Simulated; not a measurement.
**Single-point calculation, with input and output: Al₆N₆O (charge −2)**

The run: single-point calculation of Al₆N₆O (defect cell, 13 atoms in the cell, total charge −2). Method and program: DFT LDA, scalar-relativistic, plane waves, PAW, PAW set soft_1, no spin polarisation.

The structure derives from an entry of the Crystallography Open Database. Figures and captions count atoms from 1; the log counts them from 0 in places.

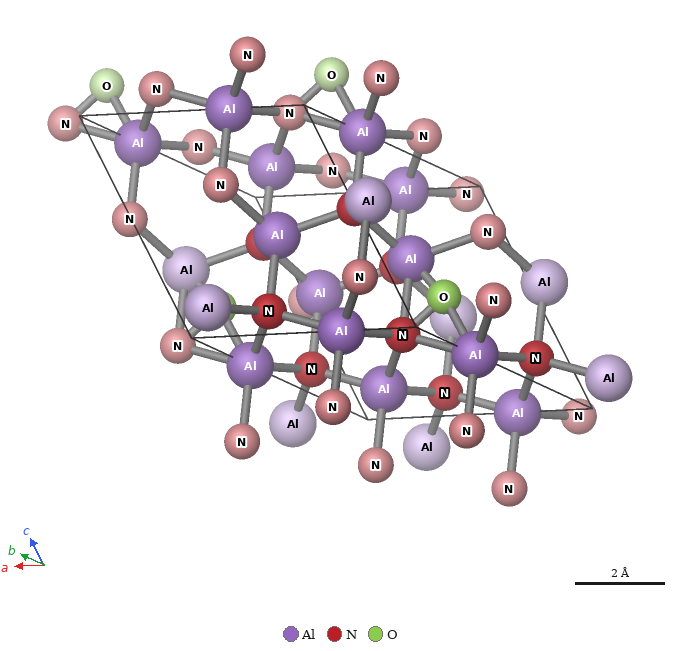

*The structure as given in the input (ball-and-stick view of the cell of the calculation, seen at an oblique angle; neighbours outside the cell are drawn fainter).*

### Input
```yaml
crystal:
  lattice:
    - [-4.6329859423, -2.6748556809, 0.0]
    - [-4.6329859423, 2.6748556809, 0.0]
    - [-3.0886572949, 0.0, -4.9430255845]
  atoms:
    - { symbol: Al, position: [0.3338353479, 0.0005020146, 0.9984939562] }
    - { symbol: Al, position: [0.0005020146, 0.6671686813, 0.9984939562] }
    - { symbol: Al, position: [0.6671686813, 0.3338353479, 0.9984939562] }
    - { symbol: Al, position: [0.5005020146, 0.8338353479, 0.4984939562] }
    - { symbol: Al, position: [0.1671686813, 0.5005020146, 0.4984939562] }
    - { symbol: Al, position: [0.8338353479, 0.1671686813, 0.4984939562] }
    - { symbol: "N", position: [0.4611646521, 0.1278313187, 0.6165060438] }
    - { symbol: "N", position: [0.1278313187, 0.7944979854, 0.6165060438] }
    - { symbol: "N", position: [0.7944979854, 0.4611646521, 0.6165060438] }
    - { symbol: "N", position: [0.6278313187, 0.9611646521, 0.1165060438] }
    - { symbol: "N", position: [0.2944979854, 0.6278313187, 0.1165060438] }
    - { symbol: "N", position: [0.9611646521, 0.2944979854, 0.1165060438] }
    - { symbol: O, position: [0.0671108688, 0.5671686813, 1.2984939562] }
total_charge: -2
basis:
  ecutwfc: 420
kpoints:
  mp_grid: { grid: [6, 6, 4] }
hamiltonian:
  xc: lda
  pseudopotentials: { kind: paw, paw: { folder: soft_1 } }
scf:
  occupations: { method: gaussian, width: 0.05 }
output:
  forces: true
  stress: true
  eigenvalues: true
  write_density: true
  write_potential: true
  elf: true
  volumetric_format: npy
```

Run on 4 threads of Intel Xeon @ 2.50GHz (Skylake/Cascade Lake), 32 GiB of memory available, shared host.

Run as:
```bash
dft run input.yaml --threads 4 --pin off --max-ram 8192MiB --backend cpu --events-out ev --progress --plain --runs-dir out
```

### Log
```
Warning: [file] the record states the generating functional pbe (its physics header spells it `PBE`), which answers neither for hamiltonian.xc's functional nor for the lda family's — results may be inconsistent (PPs are generated against a specific XC)
Warning: [file] the record states the generating functional pbe (its physics header spells it `PBE`), which answers neither for hamiltonian.xc's functional nor for the lda family's — results may be inconsistent (PPs are generated against a specific XC)
Warning: [file] the record states the generating functional pbe (its physics header spells it `PBE`), which answers neither for hamiltonian.xc's functional nor for the lda family's — results may be inconsistent (PPs are generated against a specific XC)
Engine: dft, x86_64-unknown-linux-gnu
Pseudopotentials: kind: paw
Pseudopotential: Al, paw, valence charge 3, recommended cutoff 420 eV (normal), [file]
Pseudopotential: N, paw, valence charge 5, recommended cutoff 420 eV (normal), [file]
Pseudopotential: O, paw, valence charge 6, recommended cutoff 420 eV (normal), [file]
Functional definition: SPW92
  exchange = slater_x
  correlation = pw_c
Crystal: 13 atoms, lattice volume = 122.514 Å³
Basis set: ecut = 420 eV, 2375 PW (Γ)
Bands: 41, of which v1, the nominal top of the filled ones, is band 28 counted from 1 (27 counted from 0)
Symmetry: 1 space group operations
Space group: P1 (ITA 1), of the structure as read, at distance tolerance 5.0e-5 Å
k-points: 76 of 144 (time reversal used)
Non-local potential: Al, projectors of the file, l = 0: 2, l = 1: 2, l = 2: 1
Non-local potential: N, projectors of the file, l = 0: 2, l = 1: 2, l = 2: 1
Non-local potential: O, projectors of the file, l = 0: 2, l = 1: 2, l = 2: 1
PAW form: soft (Blöchl's): semilocal exchange-correlation on the pseudo side does not see the compensation charge
PAW frozen core: Al, regenerated for the run's functional, and the local potential with it (the file was generated under x = pbe(κ = 0.804, μ = 0.2195149727645171), c = pbe(β = 0.06672455060314922))
PAW frozen core: N, regenerated for the run's functional, and the local potential with it (the file was generated under x = pbe(κ = 0.804, μ = 0.2195149727645171), c = pbe(β = 0.06672455060314922))
PAW frozen core: O, regenerated for the run's functional, and the local potential with it (the file was generated under x = pbe(κ = 0.804, μ = 0.2195149727645171), c = pbe(β = 0.06672455060314922))
PAW one-centre angular grid: Al, 110 points (default); XC on 64 Gauss nodes
PAW one-centre angular grid: N, 110 points (default); XC on 64 Gauss nodes
PAW one-centre angular grid: O, 110 points (default); XC on 64 Gauss nodes
Initial density: superposition of atomic densities (chi_scale 0.1, normalization cell, long waves kept (reshape's long-wave potential 0.10 eV rms))
Initial wavefunctions: pseudopotential atomic-orbital guess
Functional: x = slater, c = lda
SCF iter   1: F=—  HF=-5864.348708 eV  |F-HF|=—  |Δ(HF+E_count)|=         —  Δρ=1.15e-1  dr2=2.06e1  ethr=3.10e-3  ⟨swp⟩=7.2  Hψ=15746  notcnv=0  defer=48
preconditioner: auto → Kerker (q_TF=auto, 2.395 Å⁻¹)  [metal: Δε(μ)=0.055 eV  Ē_g=13.977 eV  σ=0.050 eV  W_gap=0.46  n_scr=26 (ndim 8)  ℏωp=24.7 eV  f_vac=0.000  D(μ)=2.19/eV (n_scr^D=14)]
SCF iter   2: F=—  HF=-5858.765624 eV  |F-HF|=—  |Δ(HF+E_count)|=    5.58e0  Δρ=5.14e-2  dr2=3.62e0  ethr=3.10e-3  ⟨swp⟩=3.1  Hψ=6778  notcnv=0  defer=516
SCF iter   3: F=—  HF=-5857.606762 eV  |F-HF|=—  |Δ(HF+E_count)|=    1.16e0  Δρ=2.00e-2  dr2=7.40e-1  ethr=3.10e-3  ⟨swp⟩=3.0  Hψ=6270  notcnv=0  defer=543
SCF iter   4: F=—  HF=-5857.350440 eV  |F-HF|=—  |Δ(HF+E_count)|=   2.56e-1  Δρ=4.39e-3  dr2=3.67e-2  ethr=1.32e-3  ⟨swp⟩=2.9  Hψ=4650  notcnv=0  defer=543
SCF iter   5: F=—  HF=-5857.337134 eV  |F-HF|=—  |Δ(HF+E_count)|=   1.33e-2  Δρ=1.81e-3  dr2=4.77e-3  ethr=6.55e-5  ⟨swp⟩=2.1  Hψ=6260  notcnv=0  defer=561
SCF iter   6: F=—  HF=-5857.335867 eV  |F-HF|=—  |Δ(HF+E_count)|=   1.27e-3  Δρ=6.19e-4  dr2=5.41e-4  ethr=8.52e-6  ⟨swp⟩=2.0  Hψ=4680  notcnv=0  defer=561
SCF iter   7: F=—  HF=-5857.335719 eV  |F-HF|=—  |Δ(HF+E_count)|=   1.48e-4  Δρ=2.17e-4  dr2=6.07e-5  ethr=9.65e-7  ⟨swp⟩=2.3  Hψ=4259  notcnv=0  defer=561
SCF iter   8: F=—  HF=-5857.335703 eV  |F-HF|=—  |Δ(HF+E_count)|=   1.61e-5  Δρ=7.38e-5  dr2=1.16e-5  ethr=1.08e-7  ⟨swp⟩=2.0  Hψ=4617  notcnv=0  defer=561
SCF iter   9: F=—  HF=-5857.335699 eV  |F-HF|=—  |Δ(HF+E_count)|=   3.59e-6  Δρ=2.27e-5  dr2=1.28e-6  ethr=2.07e-8  ⟨swp⟩=2.6  Hψ=4351  notcnv=0  defer=561
SCF iter  10: F=—  HF=-5857.335699 eV  |F-HF|=—  |Δ(HF+E_count)|=   4.37e-7  Δρ=9.82e-6  dr2=1.34e-7  ethr=2.29e-9  ⟨swp⟩=2.0  Hψ=4294  notcnv=0  defer=561
SCF iter  11: F=-5857.335699 eV  HF=-5857.335699 eV  |F-HF|=2.79e-8  |Δ(HF+E_count)|=   3.68e-8  Δρ=5.32e-6  dr2=3.28e-8  ethr=1.79e-10  ⟨swp⟩=21.1  Hψ=28283  notcnv=0
SCF 1 converged in 11 iterations: F = -5857.335699 eV  dr2 = 3.28e-8
  greatest PAW one-centre occupation: 0.912 electrons in one spin orbital (limit 2), on the O atom at site 12 (counted from 0), in its partial waves of l = 0
```

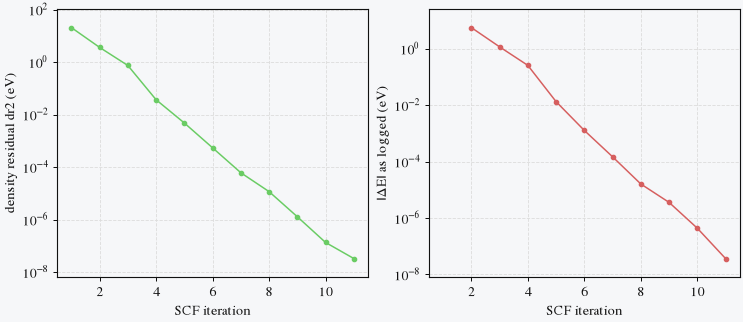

*Convergence of the self-consistent field: density residual dr2 and size of the energy change against the SCF iteration.*

The residual falls at every step.

```
SCF converged after 11 iterations
Free energy (F): -5857.335699 eV
Harris-Foulkes:  -5857.335699 eV  (|F-HF|=2.79e-8)
Internal energy: -5857.334527 eV  (E = F + TS)
E sigma→0 (E₀):  -5857.335113 eV
Entropy (-TS):   -0.001172 eV (-0.090 meV/atom)
Fermi energy:    13.111364 eV
--- Per-component energies (eV) ---
  E_band       = 108.933103
  E_kinetic    = 1180.560875
  E_local      = -1845.908187  (includes V_loc(G=0)·N_el)
  E_nonlocal   = 350.746973
  E_hartree    = 699.690602
  E_xc         = -687.415325
  E_vxc        = -767.471633  (∫ρ·V_xc dr)
  E_paw        = -3549.188478  (= ΣΔE_a)
  E_vpaw       = -208.381472  (= ΣTr[D̂ρ^β])
  E_aug_tail   = 0.005846  (compensation charges beyond the density's cutoff)
  E_ewald      = -2006.738317
  E_core_change = 0.911485  (= ΣΔE_core)
  E_smearing   = -0.001172  (= −TS)
  E_closure    = -0.000000  (closes the sum)
  E_deformation_potential = -36.742497  (in the stress; not in F)
  Σ components = -5857.335699   (vs F -5857.335699, Δ=0.00e0)
--- Forces (eV/Å), atoms counted from 1 ---
  atom   1  Al    -0.28902328    -0.46039024     0.29210823
  atom   2  Al     2.42756277     1.40721026     2.17774548
  atom   3  Al    -0.38180966     0.06092644     0.76278371
  atom   4  Al     0.17903586    -0.32678517    -0.02170603
  atom   5  Al   -15.74711510    -8.90794610   -21.80560366
  atom   6  Al     0.12715998     0.29746924     0.09199182
  atom   7  N      0.06787721     0.13442671    -0.23365647
  atom   8  N     -0.16139546     0.19863791    -0.16541063
  atom   9  N      3.83315849     1.93255429    -7.13822681
  atom  10  N      0.16513505     0.69115247    -0.43917801
  atom  11  N     -8.29502834    -4.74486380     9.83525124
  atom  12  N      0.67893699    -0.25361998    -0.17103600
  atom  13  O     17.39543742     9.97118918    16.81522543
  max |Σ_I F_I| component: 2.88e-4 eV/Å
--- Stress (GPa, compression-positive) ---
       19.919512      16.470268       6.293348
       16.470267       0.755005       3.625090
        6.293353       3.625092      58.727043
  P = ⅓ Tr σ = 26.4672 GPa (264.672 kbar)
--- Band table (eV; the first three rows and the last of 76) ---
  k-point 0: bands = ["-16.7971", "-7.3404", "-6.4427", "-5.1770", "-4.8889", "-4.7809", "-3.6234", "-1.3513", "-0.3397", "0.6214", "1.9000", "2.8009", "2.8807", "3.0225", "3.9236", "4.0875", "4.5616", "5.5524", "5.9947", "6.4207", "6.5316", "6.7160", "6.9881", "7.1081", "7.6142", "7.9803", "8.0968", "12.0946", "13.6053", "14.0205", "14.6320", "15.2604", "15.4002", "15.6442", "16.0079", "16.3559", "17.3119", "18.1270", "18.4333", "18.9261", "19.3107"]
  k-point 1: bands = ["-16.7943", "-7.3691", "-6.3166", "-5.4491", "-4.9035", "-4.7951", "-3.4493", "-1.2887", "-0.3411", "0.2671", "2.5315", "2.7567", "3.1360", "3.4524", "3.7033", "4.1933", "4.6056", "5.5750", "5.9324", "6.0214", "6.2628", "6.6005", "6.8096", "7.0521", "7.2278", "7.7580", "8.2617", "12.5976", "13.1514", "14.0849", "14.6511", "15.2877", "15.6819", "15.7628", "16.1609", "16.5366", "17.4058", "18.0378", "18.3518", "18.7675", "19.0087"]
  k-point 2: bands = ["-16.7915", "-7.3917", "-6.0878", "-5.8072", "-4.9209", "-4.8096", "-3.2626", "-1.2597", "-0.3657", "0.0239", "2.7832", "3.1198", "3.3734", "3.6346", "4.2382", "4.4741", "4.6898", "4.9586", "5.3707", "5.6997", "5.8844", "6.4227", "6.8151", "6.9543", "7.1696", "7.5893", "8.3830", "12.7299", "13.6652", "13.9050", "14.2784", "15.1929", "15.7674", "16.0819", "16.4709", "16.8956", "17.2069", "18.0464", "18.1063", "18.5114", "18.6864"]
  k-point 75: bands = ["-16.7891", "-7.0583", "-6.3725", "-5.6876", "-5.0100", "-4.8971", "-3.7465", "-1.2174", "-0.2671", "0.5927", "1.9235", "2.7357", "3.5481", "4.0119", "4.2938", "4.5286", "4.8207", "5.4755", "5.8370", "5.9776", "6.2221", "6.5039", "6.6293", "7.0032", "7.2150", "7.5264", "7.9679", "13.0044", "13.3684", "13.9098", "14.4991", "14.5796", "14.9321", "16.0238", "16.3855", "16.6123", "16.7280", "17.2408", "18.1018", "18.4375", "18.9242"]
```

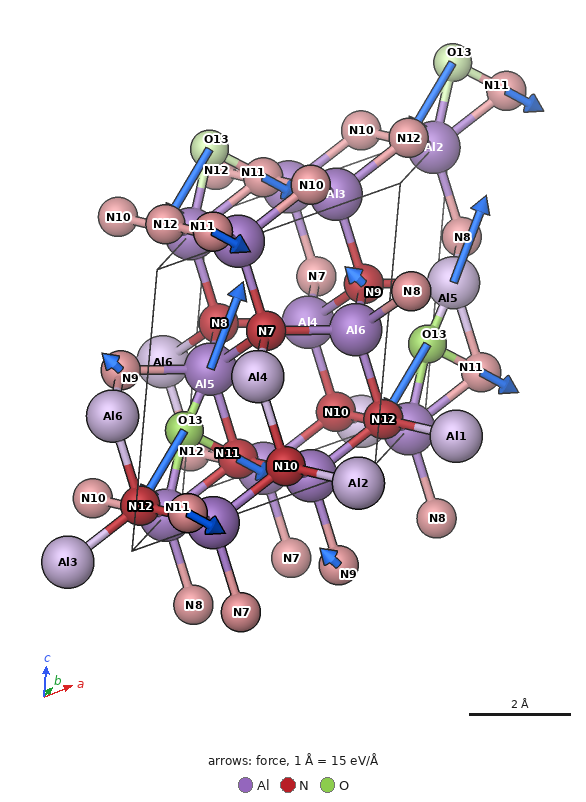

*Forces on the atoms as blue arrows (ball-and-stick view of the cell of the calculation, seen slightly off an axis; neighbours outside the cell are drawn fainter; atoms are numbered from 1 in the order of the input); the smallest are left out.*

The largest act on Al5 (28.33 eV/Å); O13 (26.17 eV/Å); N11 (13.71 eV/Å). The geometry is not a stationary point of this energy.

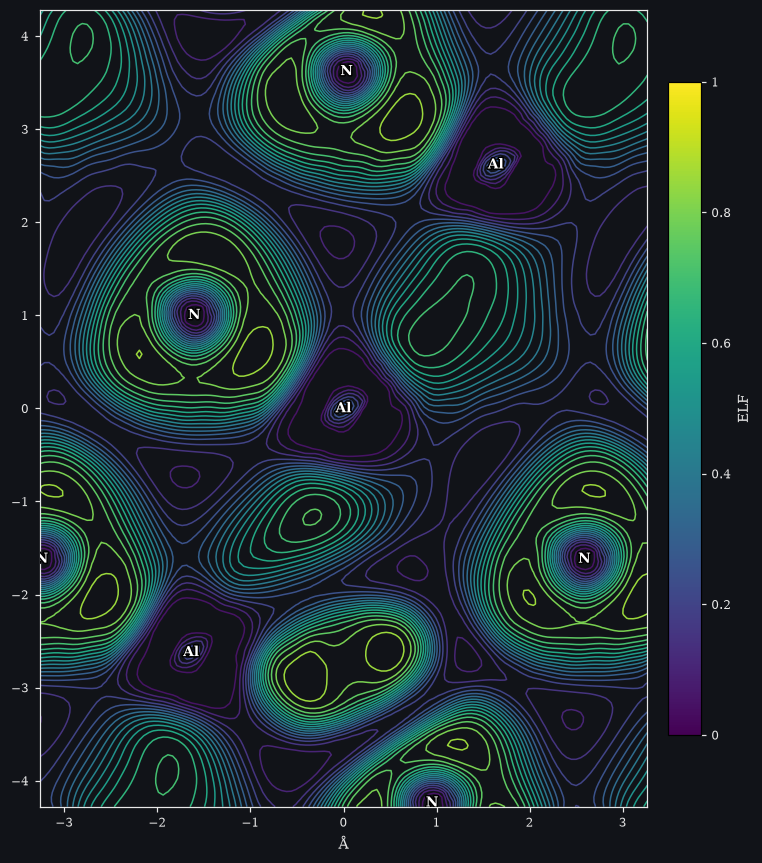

*ELF on the (11̄0) plane of the calculation cell.*

Al–N (1.89 Å): the ELF is about 0.85 at the midpoint. In a PAW calculation such maps are meaningful between the atoms, not at the nuclei.

### Results in brief

| quantity | value |
| --- | --- |
| outcome | converged |
| electrons treated | 56 |
| free energy | −5857.3357 eV |
| Fermi energy | 13.111 eV |
| gap on the k-point mesh | none (metallic) |
| pressure | 26.47 GPa |
| largest force (length of the vector) | 28.334 eV/Å |
| wall time | 13 s (CPU time 49 s) |
| peak memory | 0.64 GiB |

### Notes

Warnings of the run: the PAW datasets were made with another functional.
